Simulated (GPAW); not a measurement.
# Optical response of Sb

Aim: the dielectric function of Sb, and the optical constants that follow from it.

Program: GPAW 26.7.0. Level of theory: DFT, PBE, plane-wave PAW (GPAW data sets), scalar-relativistic, RPA, optical limit. Results are calculated unless marked as measured.

### Step 1. The structure

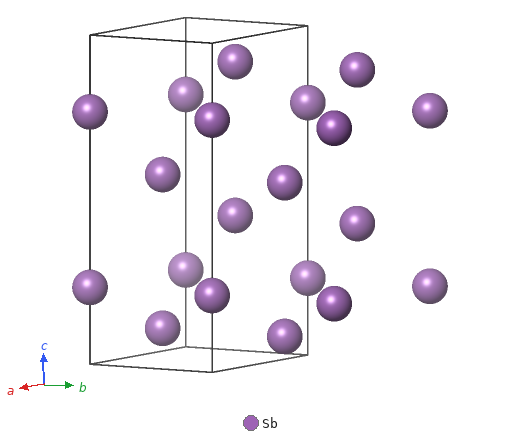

The starting structure, seen from a free direction (antimony purple). 1×2×1 cells are drawn. This picture shows the conventional cell, with its axes. Some periodic images of atoms are drawn too.

### Step 2. Ground state

First the ground state: is it a metal or has it a gap?

This step: DFT, PBE, plane-wave PAW (GPAW data sets), scalar-relativistic, ground state (GPAW 26.7.0).

Contents of gs.py:

```python
from ase import Atoms
from ase.dft.bandgap import bandgap
from gpaw import GPAW, PW, FermiDirac

atoms = Atoms(['Sb', 'Sb'],
              cell=[[2.154200000010, 1.243727949894, 3.758000000000],
                    [-2.154200000010, 1.243727949894, 3.758000000000],
                    [0.000000000000, -2.487455899788, 3.758000000000]],
              scaled_positions=[[0.766510000000, 0.766510000000, 0.766510000000],
                                [0.233490000000, 0.233490000000, 0.233490000000]],
              pbc=[True, True, True])
atoms.calc = GPAW(mode=PW(400), xc='PBE', kpts={'size': (6, 6, 6), 'gamma': True},
                  occupations=FermiDirac(0.05), maxiter=150, txt='gs.txt')
print('energy (eV)', atoms.get_potential_energy())
print('Fermi level (eV)', atoms.calc.get_fermi_level())
print('valence electrons', atoms.calc.get_number_of_electrons())
print('gap (eV)', bandgap(atoms.calc, output=None)[0])
print('direct gap (eV)', bandgap(atoms.calc, direct=True, output=None)[0])
atoms.calc.write('gs.gpw')
```

Run with:

```console
OMP_NUM_THREADS=1 python gs.py
```

Numbers of over 12 decimals in the logs are rounded to 6 here.

What it wrote:

```text
__  _  _
 | _ |_)|_||  |
 |__||  | ||/\| - 26.7.0

Versions:
  Python: 3.12.14
  ASE:    3.29.0
  Numpy:  2.5.5
  Scipy:  1.18.1
  Libxc:  7.0.0

Input parameters:
  mode=PW(ecut=400.0),
  kpts=MonkhorstPack(size=(6, 6, 6), gamma=True),
  maxiter=150,
  occupations=Occupations(name='fermi-dirac', width=0.05, fixmagmom=False),
  xc=XC(name='PBE')

Diagonalizing LCAO Hamiltonian
Converting LCAO to pw mode

       Sb

       Sb

Atoms  # Å, Bohr magnetons
|   | symbol |         x |        y |        z |    initial magnetic moments |
| 0 |     Sb | -0.000000 | 0.000000 | 8.641634 | ( 0.0000,  0.0000,  0.0000) |
| 1 |     Sb | -0.000000 | 0.000000 | 2.632366 | ( 0.0000,  0.0000,  0.0000) |

Unit cell  # Å
| periodic |         x |         y |        z |  lengths |    angles |
|      yes |  2.154200 |  1.243728 | 3.758000 | 4.506662 | 57.110173 |
|      yes | -2.154200 |  1.243728 | 3.758000 | 4.506662 | 57.110173 |
|      yes |  0.000000 | -2.487456 | 3.758000 | 4.506662 | 57.110173 |

Number of symmetries: 12
Symmetry operations  # r_c * U_cc + t_c -> r_c
|    | kind |            matrix            |
|  0 |  E   |  1, 0, 0,  0, 1, 0,  0, 0, 1 |
|  1 |  σ   |  1, 0, 0,  0, 0, 1,  0, 1, 0 |
|  2 |  σ   |  0, 1, 0,  1, 0, 0,  0, 0, 1 |
|  3 |  C3  |  0, 1, 0,  0, 0, 1,  1, 0, 0 |
|  4 |  C3  |  0, 0, 1,  1, 0, 0,  0, 1, 0 |
|  5 |  σ   |  0, 0, 1,  0, 1, 0,  1, 0, 0 |
|  6 |  C2  |  0, 0,-1,  0,-1, 0, -1, 0, 0 |
|  7 |  S6  |  0, 0,-1, -1, 0, 0,  0,-1, 0 |
|  8 |  S6  |  0,-1, 0,  0, 0,-1, -1, 0, 0 |
|  9 |  C2  |  0,-1, 0, -1, 0, 0,  0, 0,-1 |
| 10 |  C2  | -1, 0, 0,  0, 0,-1,  0,-1, 0 |
| 11 |  i   | -1, 0, 0,  0,-1, 0,  0, 0,-1 |

BZ-sampling:
  Number of BZ points: 216
  Number of IBZ points: 32

  Monkhorst-Pack size: [6, 6, 6]
  Monkhorst-Pack shift: [0.083333, 0.083333, 0.083333]

K-points  # in reciprocal-cell coordinates
|     |                                coordinates |     weight |
|   0 | (  0.00000000,   0.00000000,   0.00000000) | 0.00462963 |
|   1 | (  0.16666667,   0.00000000,  -0.16666667) | 0.02777778 |
|   2 | (  0.16666667,   0.00000000,   0.00000000) | 0.02777778 |
|   3 | (  0.16666667,   0.16666667,  -0.16666667) | 0.02777778 |
|   4 | (  0.16666667,   0.16666667,   0.00000000) | 0.02777778 |
|   5 | (  0.16666667,   0.16666667,   0.16666667) | 0.00925926 |
|   6 | (  0.33333333,  -0.16666667,  -0.16666667) | 0.02777778 |
|   7 | (  0.33333333,   0.00000000,  -0.33333333) | 0.02777778 |
|   8 | (  0.33333333,   0.00000000,  -0.16666667) | 0.05555556 |
|   9 | (  0.33333333,   0.00000000,   0.00000000) | 0.02777778 |
| ... |                                            |            |
|  31 | (  0.50000000,   0.50000000,   0.50000000) | 0.00462963 |

Plane wave coefficients: 1108
Cutoff: 400.0 eV

Spin-components: 1 (collinear spins)
Bands:           18
Projectors:      12
Spin-degeneracy: 2
Datatype:        complex128

Parallelization:
  kpt:    1
  domain: 1
  band:   1

Density:
  Valence electrons: 30.0
  Components: 1
  Grid points: [21 21 21]
  Charge: 0.0  # |e|

Potential:
  Grid points: [21 21 21]

species:
  Sb:
    name:    Antimony
    id:
    Z:       51.0
    valence: 15
    core:    36
    charge:  0.0  # [|e|]
    compensation charges:
      type: gauss
      rc: 0.36  # [Å]
      lmax: 2
    cutoffs:
      filter: 2.23  # [Å]
      core: 2.23  # [Å]
    projectors
    | kind |    occ | energy [eV] | rcut [Å] |
    |   5s |  2.000 |     -12.815 |    1.154 |
    |   5p |  3.000 |      -4.830 |    1.233 |
    |   4d | 10.000 |     -33.514 |    1.196 |
    |    s |        |      14.396 |    1.154 |
    |    p |        |      22.381 |    1.233 |
    |    d |        |      -6.303 |    1.196 |

    Using partial waves for Sb as LCAO basis

Reference energy: -352563.116496  # eV

eigensolver:
  PPCG
  Converge bands: occupied
  niter=2

density mixing:
  MSR1-Mixer
  Pratt-step length: 0.05
  Maximum mixing coefficient: 0.75
  Old densities: 10
  SVD Regularization: 0.005
  Good broyden scale: 1.0
  Trust region scale: 1.0
  Backstep threshold: 4.0
  History deletion threshold: 6.0
  Fourier metric: weight=20.0, sigma=0.015

occupation numbers:
  Fermi-Dirac:
    width: 0.0500  # eV

poisson solver:
  ecut: 3200.0  # eV

xc functional:
  name: PBE with 2 nearest neighbor stencil

convergence criteria:
- Maximum [total energy] change in last 3 cyles: 0.0005 eV / valence electron
- Maximum integral of absolute [dens]ity change: 0.0001 electrons / valence electron
- Maximum integral of absolute [eigenst]ate change: 4e-08 eV^2 / valence electron
maximum number of iterations: 150

SCF iterations
|iter     |      energy | eigst |  dens |
|iter:   1||   -8.554958 | +0.37 |       |
|iter:   2||   -8.565461 | -1.92 | -1.68 |
|iter:   3||   -8.563557c| -2.74 | -1.71 |
|iter:   4||   -8.565033c| -3.12 | -2.22 |
|iter:   5||   -8.565418c| -4.23 | -2.80 |
|iter:   6||   -8.565503c| -5.03 | -3.20 |
|iter:   7||   -8.565505c| -6.25 | -4.21c|
|iter:   8||   -8.565505c| -7.22 | -4.69c|
|iter:   9||   -8.565505c| -7.75c| -5.44c|

Converged in 9 steps
SCF loop duration: 9.800 s (1.089 s/step)
Energy contributions relative to reference atoms: (reference = -352563.116496)

Energy contributions:
  Kinetic:           7.301665
  Coulomb:          -8.034860
  Zero:              0.451404
  External:          0.000000
  Xc:               -8.282370
  Entropy:          -0.002688
  Spinorbit:         0.000000
  ----------------------------
  Free energy:      -8.566849
  Extrapolated:     -8.565505

dipole moment: (-0.000000, -0.000000, -0.000002)  # |e|*Ang

Fermi level: 6.987
Eigenvalues  # (at kpt = [0.000, 0.000, 0.000])
| band index |      eig [eV] | occ [0-2] |
|          0 |       -22.505 |     2.000 |
|        ... |               |           |
|          7 |       -22.300 |     2.000 |
|          8 |       -22.223 |     2.000 |
|          9 |       -22.223 |     2.000 |
|         10 |        -5.765 |     2.000 |
|         11 |         2.140 |     2.000 |
|         12 |         4.869 |     2.000 |
|         13 |         5.139 |     2.000 |
|         14 |         5.139 |     2.000 |
|         15 |         9.020 |     0.000 |
|         16 |         9.638 |     0.000 |
|         17 |         9.638 |     0.000 |

No gap
No difference between direct/indirect transitions

--- standard output ---
energy (eV) -8.565505
Fermi level (eV) 6.987137
valence electrons 30.0
gap (eV) 0.0
direct gap (eV) 0.0
```

Elapsed: 11 s, on 1 thread of Arm Neoverse V2, shared host; peak memory 0.14 GiB.

Numbers from this step:

| Property | Result |
| --- | --- |
| energy | -8.566 eV |
| Fermi energy | 6.987 eV |
| electrons | 30 |

There are states at the Fermi level within the smearing, so the occupations stay smeared and the carriers get a Drude term.

### Step 3. Bands for the response

The response needs many more empty bands than the density does.

This step: DFT, PBE, plane-wave PAW (GPAW data sets), scalar-relativistic, bands at fixed density (GPAW 26.7.0).

Contents of nscf.py:

```python
from ase.dft.bandgap import bandgap
from gpaw import GPAW, FermiDirac

calc = GPAW('gs.gpw').fixed_density(kpts={'size': (18, 18, 18), 'gamma': True}, nbands=51, convergence={'bands': 45},
                                    occupations=FermiDirac(0.05), txt='nscf.txt')
print('gap (eV)', bandgap(calc, output=None)[0])
print('direct gap (eV)', bandgap(calc, direct=True, output=None)[0])
print('top band over the Fermi level (eV)', min(calc.get_eigenvalues(kpt=k)[44] for k in range(len(calc.get_ibz_k_points()))) - calc.get_fermi_level())
calc.write('full.gpw', mode='all')
```

Run with:

```console
OMP_NUM_THREADS=1 python nscf.py
```

What it wrote:

```text
Diagonalizing LCAO Hamiltonian
Converting LCAO to pw mode
convergence criteria:
- Maximum integral of absolute [eigenst]ate change: 4e-08 eV^2 / valence electron
maximum number of iterations: 150

SCF iterations
|iter     |      energy | eigst |  dens |
|iter:   1||             | +3.55 |       |
|iter:   2||             | +2.30 |       |
|iter:   3||             | +1.49 |       |
|iter:   4||             | +0.62 |       |
|iter:   5||             | -0.14 |       |
|iter:   6||             | -0.90 |       |
|iter:   7||             | -1.60 |       |
|iter:   8||             | -2.32 |       |
|iter:   9||             | -3.01 |       |
|iter:  10||             | -3.72 |       |
|iter:  11||             | -4.40 |       |
|iter:  12||             | -5.10 |       |
|iter:  13||             | -5.75 |       |
|iter:  14||             | -6.42 |       |
|iter:  15||             | -6.99 |       |
|iter:  16||             | -7.47c|       |
SCF steps: 16
  __  _  _
 | _ |_)|_||  |
 |__||  | ||/\| - 26.7.0

Versions:
  Python: 3.12.14
  ASE:    3.29.0
  Numpy:  2.5.5
  Scipy:  1.18.1
  Libxc:  7.0.0

Input parameters:
  mode=PW(ecut=400.0),
  convergence={'bands': 45},
  gpts=array([21, 21, 21]),
  kpts=MonkhorstPack(size=(18, 18, 18), gamma=True),
  maxiter=150,
  nbands=51,
  occupations=Occupations(name='fermi-dirac', width=0.05, fixmagmom=False),
  parallel={},
  xc=XC(name='PBE')

--- standard output ---
gap (eV) 0.0
direct gap (eV) 0.0
top band over the Fermi level (eV) 26.894888
```

The job ended after 15 min (1 thread; peak memory 0.78 GiB).

### Step 4. Dielectric function, RPA

Transitions between filled and empty bands, summed over the zone, give the optical response, so mesh, band count and broadening shape it.

The induced potential is part of this response.

This step: DFT, PBE, plane-wave PAW (GPAW data sets), scalar-relativistic, RPA, optical limit (GPAW 26.7.0).

Contents of df.py:

```python
from gpaw.response.df import DielectricFunction

df = DielectricFunction('full.gpw', frequencies={'type': 'nonlinear', 'domega0': 0.03, 'omega2': 8},
                        ecut=50,
                        eta=0.1,
                        nbands=45,
                        rate=0.05,
                        txt='df.txt')
for direction in ['x', 'z']:
    df.get_dielectric_function(xc='RPA', direction=direction, filename=f'df_{direction}.csv')
```

Run with:

```console
OMP_NUM_THREADS=1 python df.py
```

What it wrote:

```text
Using integrator: PointIntegrator
NonLinearFrequencyDescriptor(from 0.000 to 61.014 eV, 490 points)
Nonperiodic BCs:  [False False False]
Using integrator: PointIntegrator
NonLinearFrequencyDescriptor(from 0.000 to 61.014 eV, 490 points)
Nonperiodic BCs:  [False False False]
Using integrator: PointIntegrator

Calculating chi0 body with:
    Ground state adapter containing:
    Number of spins: 1
    Number of kpoints: 5832
    Number of irreducible kpoints: 580
    Number of completely occupied states: 14
    Number of partially occupied states: 18

    Linear response parametrization:
    q_c: [0.0, 0.0, 0.0]
    Number of frequency points: 490
    Planewave cutoff: 50.0
    Number of bands: 45
    Number of planewaves: 59
    Broadening (eta): 0.1

Integrating chi0 body.

Symmetries of q_c:
    Direct symmetries (Uq -> q): 12
    Indirect symmetries (TUq -> q): 0
In total 12 allowed symmetries.

580 groups of equivalent kpoints. 90.054870% reduction.

Integral kind: spectral function

Calculating chi0 optical extensions with:
    Ground state adapter containing:
    Number of spins: 1
    Number of kpoints: 5832
    Number of irreducible kpoints: 580
    Number of completely occupied states: 14
    Number of partially occupied states: 18

    Linear response parametrization:
    Number of frequency points: 490
    Planewave cutoff: 50.0
    Number of bands: 45
    Number of planewaves: 59
    Broadening (eta): 0.1
Integrating chi0 head and wings.

Symmetries of q_c:
    Direct symmetries (Uq -> q): 12
    Indirect symmetries (TUq -> q): 0
In total 12 allowed symmetries.

580 groups of equivalent kpoints. 90.054870% reduction.

Integral kind: spectral function wings

Calculating drude chi0 with:
    Number of frequency points:490
    Plasma frequency decay rate: 0.05 eV

    Ground state adapter containing:
    Number of spins: 1
    Number of kpoints: 5832
    Number of irreducible kpoints: 580
    Number of completely occupied states: 14
    Number of partially occupied states: 18

Symmetries of q_c:
    Direct symmetries (Uq -> q): 12
    Indirect symmetries (TUq -> q): 0
In total 12 allowed symmetries.

580 groups of equivalent kpoints. 90.054870% reduction.

Integral kind: intraband
Plasma frequency:
[[2.39-0.j 0.  +0.j 0.  -0.j]
 [0.  -0.j 2.39-0.j 0.  -0.j]
 [0.  -0.j 0.  -0.j 2.53-0.j]]
```

Run time: 2.3 min. Hardware: 1 thread; peak memory 0.33 GiB.

This step gave:

| Item | Value |
| --- | --- |
| main peak of the optical conductivity above 1 eV, first axis | 1.238 eV |

Some rows of df_x.csv (energy; Re and Im without local fields; Re and Im with them):

```text
0.000000, 2446.250652, -0.000000, 2439.376443, -0.000000
0.460735, 85.231911, 118.154983, 78.314742, 113.500072
0.943989, -5.869847, 93.528243, -6.852727, 88.388964
1.451455, -13.546039, 58.457279, -12.278128, 53.648097
1.984998, -26.189946, 37.599080, -22.843335, 37.058288
2.546682, -21.544946, 14.754401, -20.888342, 15.255188
3.138794, -11.301548, 7.355319, -11.282666, 7.328293
3.763875, -7.439763, 5.404846, -7.642057, 5.413440
4.424758, -2.576358, 4.698264, -3.141143, 4.077899
5.124608, -3.405345, 8.426742, -2.654236, 7.086440
5.866977, -4.317024, 3.754921, -4.183842, 3.532823
6.655862, -2.768771, 4.042378, -2.442547, 3.239859
7.495775, -3.157176, 2.729469, -2.641534, 2.490875
8.391833, -2.616184, 1.603124, -2.312047, 1.586161
9.349861, -1.876591, 1.129940, -1.646398, 1.084603
10.376517, -1.307596, 0.761999, -1.162615, 0.721200
11.479449, -0.861924, 0.631671, -0.684627, 0.541070
12.667487, -0.599534, 0.448553, -0.430696, 0.437912
13.950874, -0.335134, 0.329882, -0.172949, 0.347454
```

The Im ε has structure finer than the step of the table below, so its rows give means over 1 eV, whole bins alone (the curve runs from 0.305 to 15.0 eV). Peaks (eV: height): E ∥ x 0.5: 115; E ∥ z 0.9: 50.6, 1.9: 59.5.

The Im ε by photon energy; means over each step:

```tsv
photon energy (eV)	E ∥ x	E ∥ z
1	84.7	39.6
2	35.4	46.0
3	9.29	14.2
4	4.69	5.24
5	5.89	5.12
6	3.42	3.73
7	2.97	3.21
8	1.95	2.14
9	1.22	1.37
10	0.854	0.989
11	0.616	0.778
12	0.512	0.645
13	0.412	0.534
14	0.331	0.409
```

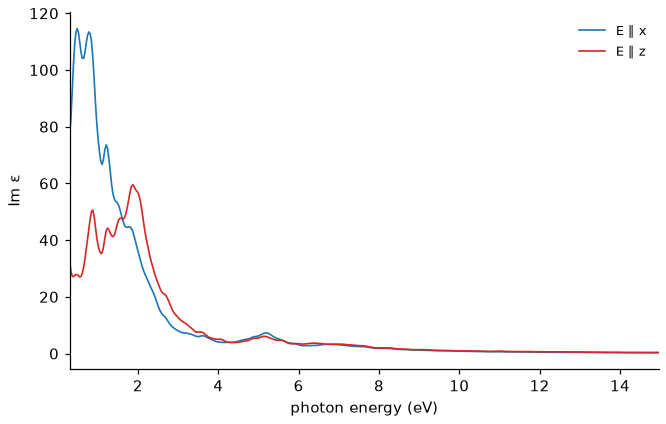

Im ε, plotted against photon energy.

Re ε against photon energy:

```tsv
photon energy (eV)	E ∥ x	E ∥ z
1	-6.60	23.5
2	-23.0	-7.03
3	-13.3	-15.1
4	-5.99	-6.77
5	-2.21	-2.64
6	-4.01	-2.96
7	-2.78	-2.40
8	-2.40	-2.35
9	-1.83	-1.70
10	-1.32	-1.24
11	-0.898	-0.859
12	-0.583	-0.606
13	-0.346	-0.392
14	-0.166	-0.239
```

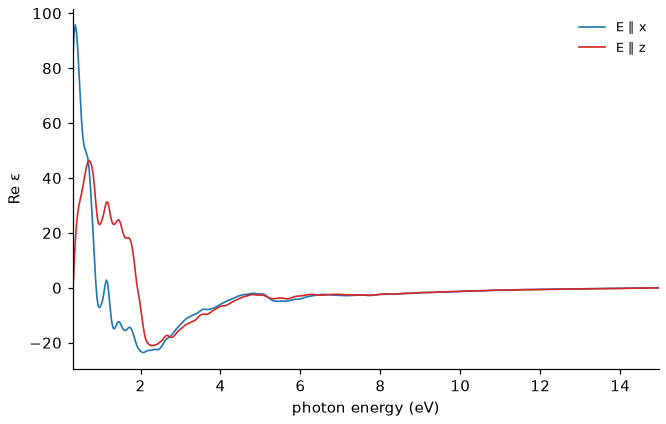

Re ε, plotted against photon energy.

Refractive index n and extinction k against photon energy:

```tsv
photon energy (eV)	n, E ∥ x	k, E ∥ x	n, E ∥ z	k, E ∥ z
2	3.16	5.75	5.01	5.67
4	0.796	2.57	0.916	2.76
6	0.726	2.13	0.893	1.94
8	0.566	1.65	0.604	1.65
10	0.352	1.20	0.401	1.18
12	0.302	0.821	0.372	0.862
14	0.322	0.520	0.336	0.593
```

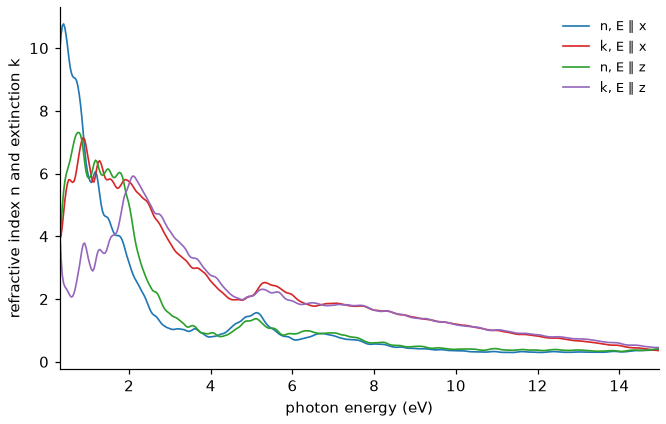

Refractive index n and extinction k, plotted against photon energy.

Loss function −Im 1/ε at q → 0 against energy loss; read off at these points:

```tsv
energy loss (eV)	E ∥ x	E ∥ z
1.0	0.0129	0.0188
2.0	0.0196	0.0173
3.0	0.0332	0.0328
4.0	0.0779	0.0708
5.0	0.143	0.147
6.0	0.121	0.167
7.0	0.179	0.198
8.0	0.202	0.210
9.0	0.251	0.287
10.0	0.346	0.391
11.0	0.528	0.582
12.0	0.846	0.824
13.0	1.42	1.20
14.0	2.40	1.85
14.9	3.40	2.67
```

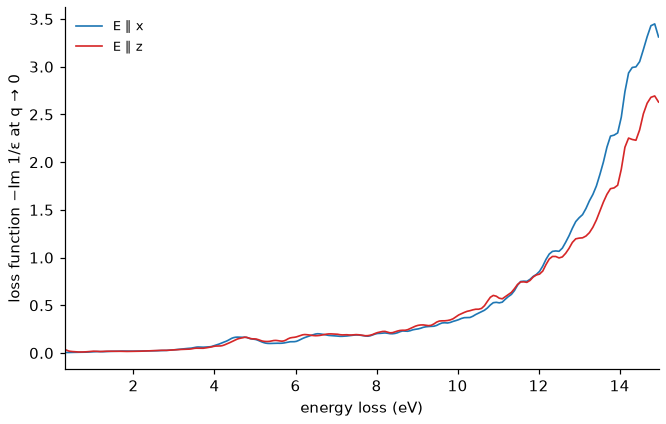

Loss function −Im 1/ε at q → 0 against energy loss.

The Im ε, E ∥ x has structure finer than the step of the table below, so its rows give means over 1 eV, whole bins alone (the curve runs from 0.305 to 15.0 eV). Peaks (eV: height): without local fields 0.8: 121; with local fields 0.5: 115.

Table of Im ε, E ∥ x by photon energy; means over each step:

```tsv
photon energy (eV)	without local fields	with local fields
1	90.5	84.7
2	36.7	35.4
3	9.17	9.29
4	4.94	4.69
5	6.81	5.89
6	3.76	3.42
7	3.45	2.97
8	2.04	1.95
9	1.28	1.22
10	0.897	0.854
11	0.684	0.616
12	0.558	0.512
13	0.421	0.412
14	0.337	0.331
```

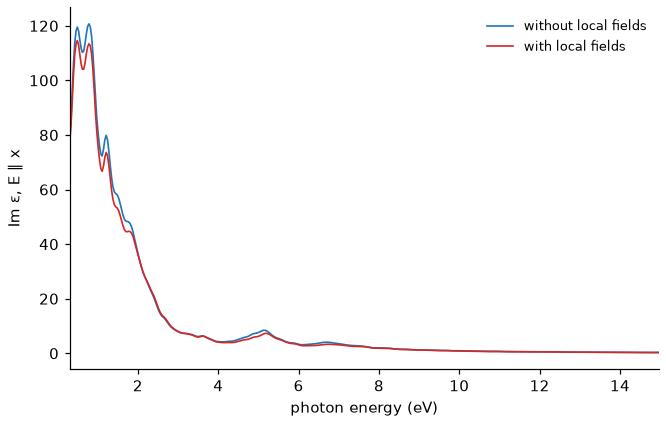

Im ε, E ∥ x, plotted against photon energy.

Optical constants at common wavelengths, from n + ik = √ε:

```tsv
wavelength (nm)	n x	k x	R (%) x	1/α x	n z	k z	R (%) z	1/α z
1550	8.33	6.789	75.0	18 nm	7.26	3.178	62.9	39 nm
1064	6.03	5.857	71.2	14 nm	6.39	3.098	60.2	27 nm
633	3.33	5.783	74.5	8.7 nm	5.22	5.512	69.8	9.1 nm
365	1.00	3.221	72.2	9.0 nm	1.14	3.563	73.7	8.2 nm
308	0.80	2.535	66.9	9.7 nm	0.93	2.741	67.0	8.9 nm
248	1.48	2.100	43.9	9.4 nm	1.32	2.093	45.9	9.4 nm
193	0.80	1.804	50.9	8.5 nm	0.98	1.873	47.2	8.2 nm
```

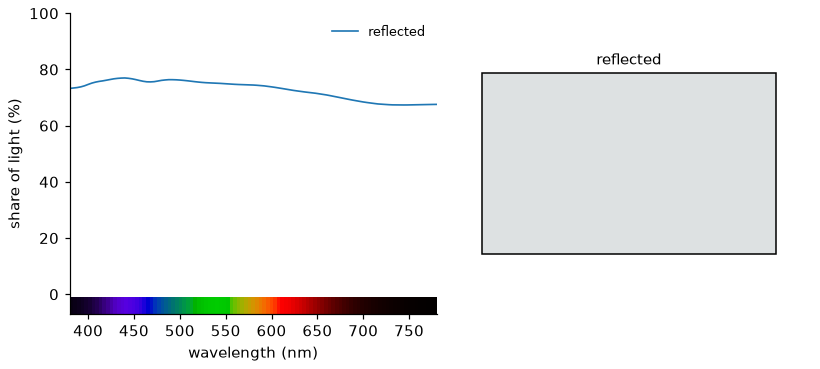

Light reflected across the visible range, with the colour that it makes of daylight (sRGB).

A polished face would reflect 75 % of daylight and look light grey (CIE x = 0.309, y = 0.327 under D65).

### Step 5. Outcome

| Item | Value |
| --- | --- |
| main peak of the optical conductivity above 1 eV, first axis | 1.24 eV |

In words: At this level (PBE, RPA) Sb is a metal; it reflects 76 % at 550 nm for E ∥ x. A polished face would reflect 75 % of daylight and look light grey (CIE x = 0.309, y = 0.327 under D65). The carriers' damping of 0.05 eV is typed, not computed; it shapes the response at the lowest energies. Spin-orbit coupling is left out although heavy atoms are present. The sum runs over mesh points, so small or evenly spaced maxima can still be ripples of the mesh. GPAW's carrier term has the form −ωp²/(ω + i·rate)², which damps like twice the rate and fails at low energy, so the curves leave the lowest energies out. Besides steps told in other documents, this task had 1 step that the program refused or didn't finish; those not told in a step above aren't shown.

[Machine, clock and banner lines and Python warnings are left out of the logs.]

[Logs are printed without paths, hosts, clocks, repeated set-up lines and the standing remarks that a program may print on its own settings, such as how far it seeks lower states.]

[Hosts, paths, dates, database ids (printed as entryN), source tags and the programs' standing remarks are cut or masked in the printed files.]
